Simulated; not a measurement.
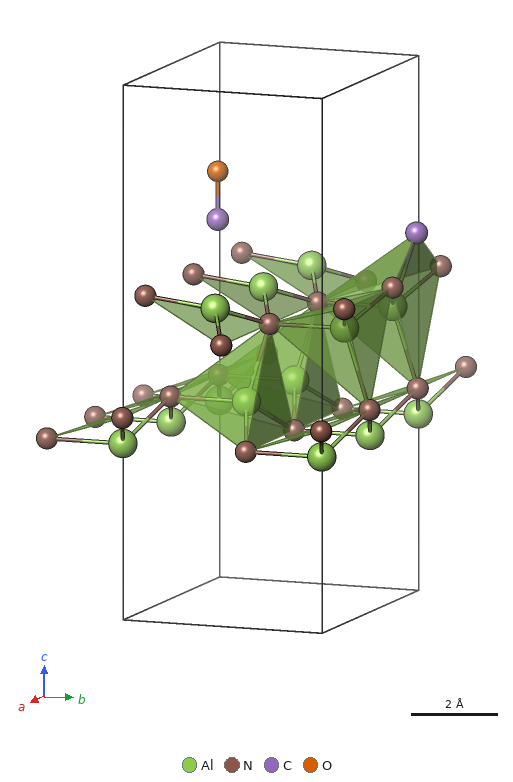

Fig. 1: The structure as given in the input (polyhedral view of the cell of the calculation, with the vacuum cut short, seen slightly off an axis; polyhedra are completed across the faces of the cell). An atom can appear more than once, as a periodic image.

**Al₈CN₈O: geometry relaxation (part 1 of 3)**

The run: geometry relaxation of Al₈CN₈O (slab, 18 atoms in the cell). Method and program: DFT PBE, scalar-relativistic, plane waves, PAW, PAW set soft_1, no spin polarisation.

The structure derives from an entry of the Crystallography Open Database. The input holds or restrains some coordinates. Forces given for the steps count only the free coordinates.

## Log
```
Engine: dft, aarch64-unknown-linux-gnu
Pseudopotentials: kind: paw
Pseudopotential: Al, paw, valence charge 3, recommended cutoff 420 eV (normal), [file]
Pseudopotential: N, paw, valence charge 5, recommended cutoff 420 eV (normal), [file]
Pseudopotential: C, paw, valence charge 4, recommended cutoff 420 eV (normal), [file]
Pseudopotential: O, paw, valence charge 6, recommended cutoff 420 eV (normal), [file]
Functional definition: PBE
  parameter kappa = 0.804
  parameter beta = 0.06672455060314922
  exchange = pbe_x(kappa = kappa, mu = beta*pi^2/3)
  correlation = pbe_c(beta = beta)
Crystal: 18 atoms, lattice volume = 634.779 Å³
Basis set: ecut = 420 eV, 12459 PW (Γ), exchange–correlation on 90×72×288 points (8 copies of the dense FFT grid, shifted against one another)
Bands: 55, of which v1, the nominal top of the filled ones, is band 37 counted from 1 (36 counted from 0)
Symmetry: 2 space group operations
Space group: Pm (ITA 6), of the structure as read, at distance tolerance 8.6e-5 Å
k-points: 12 of 30 (time reversal used)
Non-local potential: Al, projectors of the file, l = 0: 2, l = 1: 2, l = 2: 1
Non-local potential: N, projectors of the file, l = 0: 2, l = 1: 2, l = 2: 1
Non-local potential: C, projectors of the file, l = 0: 2, l = 1: 2, l = 2: 1
Non-local potential: O, projectors of the file, l = 0: 2, l = 1: 2, l = 2: 1
PAW form: soft (Blöchl's): semilocal exchange-correlation on the pseudo side does not see the compensation charge
PAW one-centre angular grid: Al, 110 points (default); XC on 64 Gauss nodes
PAW one-centre angular grid: N, 110 points (default); XC on 64 Gauss nodes
PAW one-centre angular grid: C, 110 points (default); XC on 64 Gauss nodes
PAW one-centre angular grid: O, 110 points (default); XC on 64 Gauss nodes
Initial density: superposition of atomic densities (neutral atoms: chi_scale 0, normalization atom)
Initial wavefunctions: pseudopotential atomic-orbital guess
Functional: x = pbe(κ = 0.804, μ = 0.2195149727645171), c = pbe(β = 0.06672455060314922)
SCF iter   1: F=—  HF=-8223.872601 eV  |F-HF|=—  |Δ(HF+E_count)|=         —  Δρ=9.97e-2  dr2=8.65e1  ethr=3.10e-3  p=0.000 e·Å  D=1.05e-6 V/Å  ΔV_dip=-0.00 eV  dr2_dipole=9.37e-2  V_vac-E_F(+/−)=7.94/7.94 eV  ⟨swp⟩=7.9  Hψ=3440  notcnv=0  defer=47
efield: sawtooth ramp at fractional position 0.8205 (placed from the atoms, in the widest stretch of the axis that holds none; the zero of the levels goes with the place), width 0.0400; the density the first Hamiltonian is built on has a dipole p = 0.000 e·Å; the dipole correction subtracts the counter field D = 1.05e-6 V/Å, which shifts the + side's vacuum level by -0.00 eV against the − side's; the planar-averaged density in the ramp window peaks in size at 2.0e-6 e/Å³
preconditioner: auto → Resta (q_TF=auto, 1.907 Å⁻¹)  ε∞=1.9  [insulator: Δε(μ)=2.353 eV  Ē_g=13.391 eV  σ=0.050 eV  W_gap=1.00  n_scr=80 (ndim 8)  ℏωp=12.5 eV  f_vac=0.585  D(μ)=0.00/eV (n_scr^D=0)  ε∞_Penn≈1.9  vacuum switching on, ρ_ref=1.3e-2 e/Å³]
SCF iter   2: F=—  HF=-8201.539932 eV  |F-HF|=—  |Δ(HF+E_count)|=    2.23e1  Δρ=5.34e-2  dr2=3.43e1  ethr=3.10e-3  p=-0.274 e·Å  D=-7.82e-2 V/Å  ΔV_dip=1.58 eV  dr2_dipole=7.80e0  V_vac-E_F(+/−)=4.58/3.00 eV  ⟨swp⟩=4.0  Hψ=1788  notcnv=0  defer=156
preconditioner: auto → LDOS  [insulator: Δε(μ)=0.140 eV  Ē_g=11.066 eV  σ=0.050 eV  W_gap=0.95  n_scr=80 (ndim 8)  ℏωp=12.5 eV  f_vac=0.603  D(μ)=1.03/eV (n_scr^D=2)  ε∞_Penn≈2.3  β→1.0]
SCF iter   3: F=—  HF=-8198.647907 eV  |F-HF|=—  |Δ(HF+E_count)|=    2.89e0  Δρ=1.94e-2  dr2=4.82e0  ethr=3.10e-3  p=0.319 e·Å  D=9.08e-2 V/Å  ΔV_dip=-1.84 eV  dr2_dipole=9.44e-1  V_vac-E_F(+/−)=3.63/5.46 eV  ⟨swp⟩=3.2  Hψ=1329  notcnv=0  defer=155
SCF iter   4: F=—  HF=-8197.908421 eV  |F-HF|=—  |Δ(HF+E_count)|=   7.39e-1  Δρ=7.76e-3  dr2=5.87e-1  ethr=3.10e-3  p=0.046 e·Å  D=1.31e-2 V/Å  ΔV_dip=-0.26 eV  dr2_dipole=5.32e-2  V_vac-E_F(+/−)=3.71/3.97 eV  ⟨swp⟩=2.4  Hψ=1169  notcnv=0  defer=156
SCF iter   5: F=—  HF=-8197.829665 eV  |F-HF|=—  |Δ(HF+E_count)|=   7.88e-2  Δρ=3.16e-3  dr2=7.57e-2  ethr=7.93e-4  p=0.025 e·Å  D=7.26e-3 V/Å  ΔV_dip=-0.15 eV  dr2_dipole=1.01e-2  V_vac-E_F(+/−)=3.58/3.73 eV  ⟨swp⟩=2.0  Hψ=1034  notcnv=0  defer=156
SCF iter   6: F=—  HF=-8197.820717 eV  |F-HF|=—  |Δ(HF+E_count)|=   8.95e-3  Δρ=2.37e-3  dr2=3.67e-2  ethr=1.02e-4  p=0.001 e·Å  D=2.82e-4 V/Å  ΔV_dip=-0.01 eV  dr2_dipole=1.43e-3  V_vac-E_F(+/−)=3.59/3.59 eV  ⟨swp⟩=2.2  Hψ=1023  notcnv=0  defer=156
SCF iter   7: F=—  HF=-8197.818538 eV  |F-HF|=—  |Δ(HF+E_count)|=   2.18e-3  Δρ=1.36e-3  dr2=1.36e-2  ethr=4.95e-5  p=0.007 e·Å  D=2.01e-3 V/Å  ΔV_dip=-0.04 eV  dr2_dipole=1.15e-3  V_vac-E_F(+/−)=3.63/3.67 eV  ⟨swp⟩=1.6  Hψ=628  notcnv=0  defer=156
SCF iter   8: F=—  HF=-8197.818463 eV  |F-HF|=—  |Δ(HF+E_count)|=   7.49e-5  Δρ=1.09e-3  dr2=1.26e-2  ethr=1.84e-5  p=0.006 e·Å  D=1.64e-3 V/Å  ΔV_dip=-0.03 eV  dr2_dipole=1.66e-3  V_vac-E_F(+/−)=3.65/3.68 eV  ⟨swp⟩=1.0  Hψ=530  notcnv=0  defer=156
SCF iter   9: F=—  HF=-8197.817954 eV  |F-HF|=—  |Δ(HF+E_count)|=   5.09e-4  Δρ=9.30e-4  dr2=5.18e-3  ethr=1.71e-5  p=-0.003 e·Å  D=-9.16e-4 V/Å  ΔV_dip=0.02 eV  dr2_dipole=9.70e-5  V_vac-E_F(+/−)=3.65/3.63 eV  ⟨swp⟩=1.0  Hψ=504  notcnv=0  defer=156
SCF iter  10: F=—  HF=-8197.817533 eV  |F-HF|=—  |Δ(HF+E_count)|=   4.20e-4  Δρ=5.93e-4  dr2=2.42e-3  ethr=7.00e-6  p=-0.002 e·Å  D=-5.68e-4 V/Å  ΔV_dip=0.01 eV  dr2_dipole=8.67e-6  V_vac-E_F(+/−)=3.65/3.64 eV  ⟨swp⟩=2.2  Hψ=689  notcnv=0  defer=156
SCF iter  11: F=—  HF=-8197.817299 eV  |F-HF|=—  |Δ(HF+E_count)|=   2.34e-4  Δρ=4.15e-4  dr2=1.31e-3  ethr=3.27e-6  p=-0.002 e·Å  D=-6.61e-4 V/Å  ΔV_dip=0.01 eV  dr2_dipole=1.27e-5  V_vac-E_F(+/−)=3.65/3.64 eV  ⟨swp⟩=2.2  Hψ=783  notcnv=0  defer=156
SCF iter  12: F=—  HF=-8197.817187 eV  |F-HF|=—  |Δ(HF+E_count)|=   1.12e-4  Δρ=3.20e-4  dr2=7.08e-4  ethr=1.77e-6  p=-0.002 e·Å  D=-5.70e-4 V/Å  ΔV_dip=0.01 eV  dr2_dipole=2.54e-6  V_vac-E_F(+/−)=3.65/3.64 eV  ⟨swp⟩=1.2  Hψ=514  notcnv=0  defer=156
SCF iter  13: F=—  HF=-8197.817205 eV  |F-HF|=—  |Δ(HF+E_count)|=   1.80e-5  Δρ=2.12e-4  dr2=4.13e-4  ethr=9.57e-7  p=-0.002 e·Å  D=-4.69e-4 V/Å  ΔV_dip=0.01 eV  dr2_dipole=1.00e-6  V_vac-E_F(+/−)=3.64/3.63 eV  ⟨swp⟩=1.6  Hψ=567  notcnv=0  defer=156
SCF iter  14: F=—  HF=-8197.817173 eV  |F-HF|=—  |Δ(HF+E_count)|=   3.19e-5  Δρ=1.19e-4  dr2=1.37e-4  ethr=5.58e-7  p=-0.001 e·Å  D=-2.95e-4 V/Å  ΔV_dip=0.01 eV  dr2_dipole=3.09e-7  V_vac-E_F(+/−)=3.64/3.63 eV  ⟨swp⟩=2.0  Hψ=843  notcnv=0  defer=156
SCF iter  15: F=—  HF=-8197.817158 eV  |F-HF|=—  |Δ(HF+E_count)|=   1.54e-5  Δρ=7.55e-5  dr2=5.67e-5  ethr=1.85e-7  p=-0.001 e·Å  D=-2.21e-4 V/Å  ΔV_dip=0.00 eV  dr2_dipole=2.43e-6  V_vac-E_F(+/−)=3.64/3.64 eV  ⟨swp⟩=2.2  Hψ=792  notcnv=0  defer=156
SCF iter  16: F=-8197.817169 eV  HF=-8197.817163 eV  |F-HF|=5.63e-6  |Δ(HF+E_count)|=   5.33e-6  Δρ=4.15e-5  dr2=1.26e-5  ethr=2.11e-8  p=-0.001 e·Å  D=-3.04e-4 V/Å  ΔV_dip=0.01 eV  dr2_dipole=2.18e-7  V_vac-E_F(+/−)=3.65/3.64 eV  ⟨swp⟩=35.1  Hψ=9420  notcnv=0
SCF 1 converged in 16 iterations: F = -8197.817169 eV  dr2 = 1.26e-5
  greatest PAW one-centre occupation: 0.888 electrons in one spin orbital (limit 2), on the O atom at site 17 (counted from 0), in its partial waves of l = 0
relax step   1: F+E_penalty+E_count = -8197.81716852 eV  Δ(F+E_penalty+E_count) = +0.000e0 eV  max|allowed force component| = 3.258e0 eV/Å  Δτ_max = 0.0000 Å  (16 SCF iters, dr2 threshold 1.56e-5 eV, accepted)
Initial density: handed on by an earlier stage of this run
Initial wavefunctions: those handed on with the density
iter 1 solved again at ethr=5.13e-4 eV; its pass at ethr=3.10e-3 eV (dr2=3.79e-1 eV) is discarded
SCF iter   1: F=—  HF=-8198.579399 eV  |F-HF|=—  |Δ(HF+E_count)|=         —  Δρ=1.09e-2  dr2=3.79e-1  ethr=5.13e-4  p=-0.001 e·Å  D=-3.04e-4 V/Å  ΔV_dip=0.01 eV  dr2_dipole=4.90e-2  V_vac-E_F(+/−)=3.86/3.85 eV  ⟨swp⟩=1.0  Hψ=2541  notcnv=0  defer=136
efield: sawtooth ramp at fractional position 0.8205 (handed on by an earlier solve), width 0.0400; the density the first Hamiltonian is built on has a dipole p = -0.001 e·Å; the dipole correction subtracts the counter field D = -3.04e-4 V/Å, which shifts the + side's vacuum level by +0.01 eV against the − side's; the planar-averaged density in the ramp window peaks in size at 2.7e-6 e/Å³
preconditioner: auto → LDOS  [insulator: Δε(μ)=0.080 eV  Ē_g=10.861 eV  σ=0.050 eV  W_gap=0.66  n_scr=80 (ndim 8)  ℏωp=12.5 eV  f_vac=0.609  D(μ)=1.91/eV (n_scr^D=4)  ε∞_Penn≈2.3  β→1.0]
SCF iter   2: F=—  HF=-8198.546225 eV  |F-HF|=—  |Δ(HF+E_count)|=   3.32e-2  Δρ=4.16e-3  dr2=1.05e-1  ethr=5.13e-4  p=-0.069 e·Å  D=-1.97e-2 V/Å  ΔV_dip=0.40 eV  dr2_dipole=3.65e-3  V_vac-E_F(+/−)=3.96/3.56 eV  ⟨swp⟩=2.2  Hψ=1011  notcnv=0  defer=136
SCF iter   3: F=—  HF=-8198.533030 eV  |F-HF|=—  |Δ(HF+E_count)|=   1.32e-2  Δρ=2.50e-3  dr2=4.04e-2  ethr=1.42e-4  p=-0.041 e·Å  D=-1.18e-2 V/Å  ΔV_dip=0.24 eV  dr2_dipole=4.49e-3  V_vac-E_F(+/−)=3.85/3.61 eV  ⟨swp⟩=2.5  Hψ=1168  notcnv=0  defer=153
SCF iter   4: F=—  HF=-8198.528011 eV  |F-HF|=—  |Δ(HF+E_count)|=   5.02e-3  Δρ=9.55e-4  dr2=5.04e-3  ethr=5.45e-5  p=-0.048 e·Å  D=-1.36e-2 V/Å  ΔV_dip=0.27 eV  dr2_dipole=5.35e-4  V_vac-E_F(+/−)=3.86/3.58 eV  ⟨swp⟩=2.0  Hψ=840  notcnv=0  defer=156
SCF iter   5: F=—  HF=-8198.527617 eV  |F-HF|=—  |Δ(HF+E_count)|=   3.93e-4  Δρ=5.06e-4  dr2=2.00e-3  ethr=6.81e-6  p=-0.051 e·Å  D=-1.47e-2 V/Å  ΔV_dip=0.30 eV  dr2_dipole=1.63e-4  V_vac-E_F(+/−)=3.86/3.57 eV  ⟨swp⟩=2.0  Hψ=934  notcnv=0  defer=156
SCF iter   6: F=—  HF=-8198.527546 eV  |F-HF|=—  |Δ(HF+E_count)|=   7.14e-5  Δρ=2.71e-4  dr2=4.97e-4  ethr=2.70e-6  p=-0.053 e·Å  D=-1.50e-2 V/Å  ΔV_dip=0.30 eV  dr2_dipole=8.40e-6  V_vac-E_F(+/−)=3.86/3.56 eV  ⟨swp⟩=2.0  Hψ=770  notcnv=0  defer=156
SCF iter   7: F=—  HF=-8198.527533 eV  |F-HF|=—  |Δ(HF+E_count)|=   1.28e-5  Δρ=1.89e-4  dr2=2.61e-4  ethr=6.72e-7  p=-0.053 e·Å  D=-1.50e-2 V/Å  ΔV_dip=0.30 eV  dr2_dipole=6.60e-6  V_vac-E_F(+/−)=3.86/3.56 eV  ⟨swp⟩=2.3  Hψ=684  notcnv=0  defer=156
SCF iter   8: F=—  HF=-8198.527492 eV  |F-HF|=—  |Δ(HF+E_count)|=   4.15e-5  Δρ=1.39e-4  dr2=1.33e-4  ethr=3.53e-7  p=-0.053 e·Å  D=-1.51e-2 V/Å  ΔV_dip=0.31 eV  dr2_dipole=2.79e-7  V_vac-E_F(+/−)=3.86/3.56 eV  ⟨swp⟩=2.7  Hψ=856  notcnv=0  defer=156
SCF iter   9: F=-8198.527512 eV  HF=-8198.527514 eV  |F-HF|=2.10e-6  |Δ(HF+E_count)|=   2.26e-5  Δρ=7.37e-5  dr2=3.25e-5  ethr=1.35e-7  p=-0.053 e·Å  D=-1.51e-2 V/Å  ΔV_dip=0.30 eV  dr2_dipole=2.61e-9  V_vac-E_F(+/−)=3.86/3.56 eV  ⟨swp⟩=26.0  Hψ=7614  notcnv=0
SCF 2 converged in 9 iterations: F = -8198.527512 eV  dr2 = 3.25e-5
  greatest PAW one-centre occupation: 0.887 electrons in one spin orbital (limit 2), on the O atom at site 17 (counted from 0), in its partial waves of l = 0
relax step   2: F+E_penalty+E_count = -8198.52751217 eV  Δ(F+E_penalty+E_count) = -7.103e-1 eV  max|allowed force component| = 4.655e0 eV/Å  Δτ_max = 0.1548 Å  (9 SCF iters, dr2 threshold 1.00e-4 eV, accepted)
[... from here on the SCF iterations and repeated set-up lines of each step are left out, up to the last step ...]
SCF 3 converged in 7 iterations: F = -8199.339058 eV  dr2 = 4.17e-5
relax step   3: F+E_penalty+E_count = -8199.33905812 eV  Δ(F+E_penalty+E_count) = -8.115e-1 eV  max|allowed force component| = 1.970e0 eV/Å  Δτ_max = 0.1984 Å  (7 SCF iters, dr2 threshold 1.00e-4 eV, accepted)
SCF 4 converged in 6 iterations: F = -8200.000283 eV  dr2 = 4.21e-5
relax step   4: F+E_penalty+E_count = -8200.00028347 eV  Δ(F+E_penalty+E_count) = -6.612e-1 eV  max|allowed force component| = 1.518e0 eV/Å  Δτ_max = 0.1957 Å  (6 SCF iters, dr2 threshold 1.00e-4 eV, accepted)
SCF 5 converged in 6 iterations: F = -8200.505396 eV  dr2 = 3.06e-5
relax step   5: F+E_penalty+E_count = -8200.50539575 eV  Δ(F+E_penalty+E_count) = -5.051e-1 eV  max|allowed force component| = 1.251e0 eV/Å  Δτ_max = 0.1950 Å  (6 SCF iters, dr2 threshold 1.00e-4 eV, accepted)
SCF 6 converged in 6 iterations: F = -8200.880237 eV  dr2 = 2.34e-5
relax step   6: F+E_penalty+E_count = -8200.88023679 eV  Δ(F+E_penalty+E_count) = -3.748e-1 eV  max|allowed force component| = 1.138e0 eV/Å  Δτ_max = 0.2000 Å  (6 SCF iters, dr2 threshold 1.00e-4 eV, accepted)
SCF 7 converged in 6 iterations: F = -8201.139943 eV  dr2 = 2.05e-5
relax step   7: F+E_penalty+E_count = -8201.13994305 eV  Δ(F+E_penalty+E_count) = -2.597e-1 eV  max|allowed force component| = 5.599e-1 eV/Å  Δτ_max = 0.2000 Å  (6 SCF iters, dr2 threshold 1.00e-4 eV, accepted)
SCF 8 converged in 6 iterations: F = -8201.312354 eV  dr2 = 2.30e-5
relax step   8: F+E_penalty+E_count = -8201.31235427 eV  Δ(F+E_penalty+E_count) = -1.724e-1 eV  max|allowed force component| = 8.187e-1 eV/Å  Δτ_max = 0.2000 Å  (6 SCF iters, dr2 threshold 7.58e-5 eV, accepted)
SCF 9 converged in 6 iterations: F = -8201.426555 eV  dr2 = 1.95e-5
relax step   9: F+E_penalty+E_count = -8201.42655504 eV  Δ(F+E_penalty+E_count) = -1.142e-1 eV  max|allowed force component| = 3.296e-1 eV/Å  Δτ_max = 0.2000 Å  (6 SCF iters, dr2 threshold 1.00e-4 eV, accepted)
SCF 10 converged in 7 iterations: F = -8201.498433 eV  dr2 = 7.28e-7
relax step  10: F+E_penalty+E_count = -8201.49843252 eV  Δ(F+E_penalty+E_count) = -7.188e-2 eV  max|allowed force component| = 7.693e-1 eV/Å  Δτ_max = 0.2000 Å  (7 SCF iters, dr2 threshold 1.76e-5 eV, accepted)
SCF 11 converged in 6 iterations: F = -8201.546769 eV  dr2 = 2.40e-5
relax step  11: F+E_penalty+E_count = -8201.54676937 eV  Δ(F+E_penalty+E_count) = -4.834e-2 eV  max|allowed force component| = 1.438e-1 eV/Å  Δτ_max = 0.1947 Å  (6 SCF iters, dr2 threshold 9.59e-5 eV, accepted)
SCF 12 converged in 10 iterations: F = -8201.577798 eV  dr2 = 2.13e-9
relax step  12: F+E_penalty+E_count = -8201.57779759 eV  Δ(F+E_penalty+E_count) = -3.103e-2 eV  max|allowed force component| = 7.020e-2 eV/Å  Δτ_max = 0.1949 Å  (10 SCF iters, dr2 threshold 1.29e-6 eV, accepted)
SCF 13 converged in 11 iterations: F = -8201.598052 eV  dr2 = 4.98e-10
relax step  13: F+E_penalty+E_count = -8201.59805229 eV  Δ(F+E_penalty+E_count) = -2.025e-2 eV  max|allowed force component| = 4.549e-2 eV/Å  Δτ_max = 0.1950 Å  (11 SCF iters, accepted)
SCF 14 converged in 11 iterations: F = -8201.611327 eV  dr2 = 5.17e-10
relax step  14: F+E_penalty+E_count = -8201.61132690 eV  Δ(F+E_penalty+E_count) = -1.327e-2 eV  max|allowed force component| = 3.291e-2 eV/Å  Δτ_max = 0.1950 Å  (11 SCF iters, accepted)
iter 1 solved again at ethr=4.81e-4 eV; its pass at ethr=3.10e-3 eV (dr2=3.56e-1 eV) is discarded
```

Time and hardware: the PBE relaxation behind this (18 atoms in its input) took 15 min of wall time on 2 threads of Arm Neoverse N1, with a peak memory of 0.96 GiB. Command: `dft run input.yaml --threads 2 --pin off --max-ram 6144MiB --backend cpu --events-out ev --progress --plain --runs-dir out`. The host was shared with other jobs. The program was a development build.
